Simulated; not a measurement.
# The gap of GaCuSe2 (I-42d): a ladder of methods and an error budget, part 2 of 2

Wanted: the gap of GaCuSe2 (I-42d) by functionals, hybrids and G0W0, carried to the basis limit, with what remains uncertain.

Density functionals, hybrids, G0W0, plane waves, PAW. Known limits of the many-body steps: not at the basis limit; mesh may overstate the screening; screening runs away on this mesh; no spin polarisation; d shell near the gap, gap tends to lie low; no spin-orbit coupling; coarse k mesh.

So far. Step 13 (G0W0@HSE06, 4×4×4 mesh, 443 empty bands, screening to …): Against the run with 4×4×4 mesh, 443 empty bands, screening to 108 eV, PAW set soft_1 files on PBE, the gap moves by +0.66 eV, while the start moved by +1.20 eV. Step 14 (G0W0@PBE, 4×4×4 mesh, 443 empty bands, screening to 108 …): Against the run with 4×4×4 mesh, 443 empty bands, screening to 108 eV, PAW set soft_1 files, the gap moves by +0.019 eV.

In doubt: one-shot GW on d or f shells is unsure (steps 10, 11, 12, 13, 14, 15, 16), so the values of those runs are not to be relied on; masses and optical values from hybrid runs of this build are listed as unsure (step 13), which bears on the screening that GW takes from such a start.

## (15) G0W0@PBE, 4×4×4 mesh, 443 empty bands, screening to 108 eV, hard PAW files

Other atomic data (hard PAW) test the pseudisation: the cutoff goes from 420 to 1020 eV and the valence electrons from 128 to 144, which opens shells that were frozen.

This step: G0W0 on PBE, plane waves, PAW.

input.yaml reads:

```yaml
crystal:
  lattice:
    - [-2.80955, 2.80955, 5.513]
    - [2.80955, -2.80955, 5.513]
    - [2.80955, 2.80955, -5.513]
  atoms:
    - { symbol: Ga, position: [0.5, 0.5, 0.0] }
    - { symbol: Ga, position: [0.25, 0.75, 0.5] }
    - { symbol: Cu, position: [0.0, 0.0, 0.0] }
    - { symbol: Cu, position: [0.75, 0.25, 0.5] }
    - { symbol: Se, position: [0.375, 0.37562, 0.50062] }
    - { symbol: Se, position: [0.62438, 0.125, 0.99938] }
    - { symbol: Se, position: [0.875, 0.87438, 0.49938] }
    - { symbol: Se, position: [0.12562, 0.625, 0.00062] }
kpoints:
  mp_grid: { grid: [4, 4, 4] }
hamiltonian:
  xc: pbe
  pseudopotentials: { kind: paw, source: dft }
scf:
  occupations: { method: fixed }
gw:
  n_empty_bands: 443
  ecut_chi: 108
  qp_bands: [v2, c2]
  qp_kpoints: band_edges
  screening: { model: contour_deformation }
```

Run with:

```
> dft run input.yaml --threads 24 --pin off --max-ram 110592MiB --backend cuda --events-out ev --progress --plain --runs-dir out --devices 1 --max-vram 157GiB
```

It took 35 s on 1 × NVIDIA GB200 with 24 threads of Arm Neoverse V2, shared host; peak memory 4.3 GiB; 93 s of CPU time.

This step gave:

```yaml
bands_summed: 515
rpa_eps_infinity_on_this_mesh_eigenvalues: 44.80, 44.80, 131.4
plane_waves_in_the_screening_matrix: 445
g0w0_gap_on_the_mesh: 0.7797 eV
k_of_the_valence_top: 0, 0, 0
k_of_the_conduction_bottom: 0, 0, 0
starting_gap_on_the_mesh: 0.2346 eV
least_direct_g0w0_gap_on_the_computed_points: 0.7797 eV
```

Against the run with 4×4×4 mesh, 443 empty bands, screening to 108 eV, PAW set soft_1 files, the gap moves by +0.008 eV.

## (16) G0W0@LDA, 4×4×4 mesh, 443 empty bands, screening to 108 eV, PAW set soft_1 files

This step: G0W0 on LDA, plane waves, PAW; PAW set soft_1.

Edit input.yaml of step 15 so:

```diff
@@ -17,4 +17,4 @@
 hamiltonian:
-  xc: pbe
-  pseudopotentials: { kind: paw, source: dft }
+  xc: lda
+  pseudopotentials: { kind: paw, paw: { folder: soft_1 }, xc_functional: pbe }
 scf:
```

Run time: 15 s. Hardware: 1 × NVIDIA GB200 with 24 threads; peak memory 2.4 GiB; 43 s of CPU time.

This step gave:

```
bands summed                                 : 507
RPA ε∞ on this mesh (eigenvalues)            : 211.3, 211.3, 3589
plane waves in the screening matrix          : 445
G0W0 gap on the mesh                         : 0.7529 eV
k of the valence top                         : 0, 0, 0
k of the conduction bottom                   : 0, 0, 0
starting gap on the mesh                     : 0.07640 eV
least direct G0W0 gap on the computed points : 0.7529 eV
```

Against the run with 4×4×4 mesh, 443 empty bands, screening to 108 eV, PAW set soft_1 files on HSE06, the gap moves by −0.68 eV, while the start moved by −1.35 eV.

## (17) The ladder

Times are wall times on 1 × NVIDIA GB200 with 24 threads of Arm Neoverse V2, shared host, good to a factor of about two. G0W0 rows are gaps on the mesh, lowered by the amount that the mesh misses the start's edges, a rough step that assumes the same correction there.

```tsv
level	gap (eV)	least direct gap (eV)	time
PBE	0.23	0.23	2.2 s
LDA	0.08	0.08	2.2 s
PBE+SOC	0.20	0.20	2.9 s
r2SCAN	0.63	0.63	2.6 s
HSE06	1.43	1.43	9.7 s
PBE0	2.05	2.05	10 s
DDH-PBE0	0.83	0.83	31 s
G0W0@PBE (156 empty bands)	1.07	-	5.7 s
G0W0@PBE (443 empty bands)	0.77	-	15 s
G0W0@PBE (954 empty bands)	0.66	-	59 s
G0W0@HSE06 (443 empty bands)	1.43	-	39 s
G0W0@PBE (443 empty bands, plasmon pole)	0.79	-	11 s
G0W0@PBE (443 empty bands, hard PAW)	0.78	-	35 s
G0W0@LDA (443 empty bands)	0.75	-	15 s
```

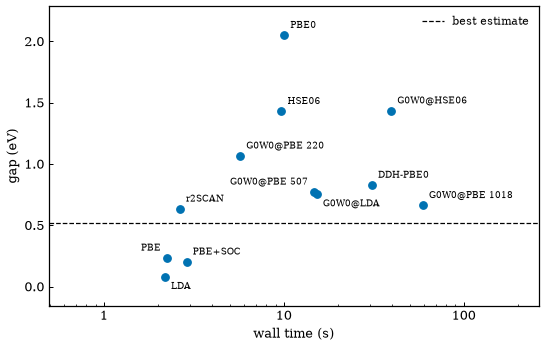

Result against wall time.

## (18) Adding up the best estimate

```tsv
term	eV	running total (eV)
G0W0 on the mesh, top rung	0.663	0.663
to the limit, by a line in one over the bands through the two top rungs	−0.109	0.554
spin-orbit change, from PBE	−0.032	0.522
```

Changes that are not added in, each against a run with equal bands and cutoff:

```tsv
change	eV
start HSE06	+0.66
plasmon pole in place of full frequency	+0.02
hard PAW files	+0.01
start LDA	−0.02
```

## (19) Summary of results

| Item | Value |
| --- | --- |
| PBE gap | 0.23 eV, direct |
| HSE06 | 1.43 eV |
| PBE0 | 2.05 eV |
| DDH-PBE0 | 0.83 eV |
| G0W0, top rung on the mesh | 0.66 eV |
| best estimate, G0W0@PBE with spin-orbit change | 0.52 eV |
| GW settings of the top rung | 4×4×4 mesh, 954 empty bands, screening to 180 eV, PAW set soft_1 files |
| known limits | one-shot GW, static lattice; one k mesh, untested; mesh may overstate the screening; d shell near the gap, gap tends to lie low; coarse k mesh |

**Reading.** The best estimate for G0W0@PBE is 0.52 eV, direct on the mesh, against 0.20 eV at the start (both with spin-orbit coupling). The pair of rungs below gives a limit −0.01 eV away. Of the changes left open the largest, +0.66 eV, comes from starting at HSE06. Among the functionals r2SCAN comes nearest: +0.08 eV from the estimate without its spin-orbit term (0.55 eV). That ranking leans on the start chosen for G0W0. The RPA ε∞ on the GW mesh averages 75.8 against 11.2 from perturbation theory, which takes a denser mesh of its own: the GW mesh overstates the screening, which tends to leave the correction low. All runs took 4.5 min, 67 % of it in G0W0. Against experiment, by the best estimate: the gap of 0.52 eV lies −1.20 eV from the measured 1.72 eV (transport, 2018); the gap of 0.52 eV lies −1.18 eV from the measured 1.7 eV (transport, 2018). The calculation has static nuclei and no excitons; a measured gap holds zero-point and thermal motion, which mostly lowers it. Since the estimate itself misses experiment by 1.19 eV, nearness to it is no verdict on a functional. The 4×4×4 mesh is coarse for this cell (its supercell is 27 Å along the shortest edge). The RPA ε∞ on it, from the PBE start, is 45.69 and 136.08; such meshes misread the long-range screening, most where the gap is narrow. The RPA ε∞ on this mesh reaches over 25; with a narrow direct gap a coarse mesh can overstate it, and the correction is then too small. A d shell, filled or nearly so, lies near the gap. One-shot GW converges very slowly in bands there, not always from below, and on a semilocal start the gap tends to come out low; starts rich in exact exchange can overshoot instead.

[Paths, hosts, dates, memory and timing lines, banners, echoed tables and standing remarks are left out of the program output.]

[Logs are printed without paths, hosts, clocks, repeated set-up lines and the standing remarks that a program may print on its own settings, such as how far it seeks lower states.]

[Runs of the session that timed out or met a known fault of the program may be left out.]

[Cells called generated may have been cut or substituted from an entry of the Crystallography Open Database or the Materials Project.]

[Hosts, paths, dates, database ids (printed as entryN), source tags and the programs' standing remarks are cut or masked in the printed files.]
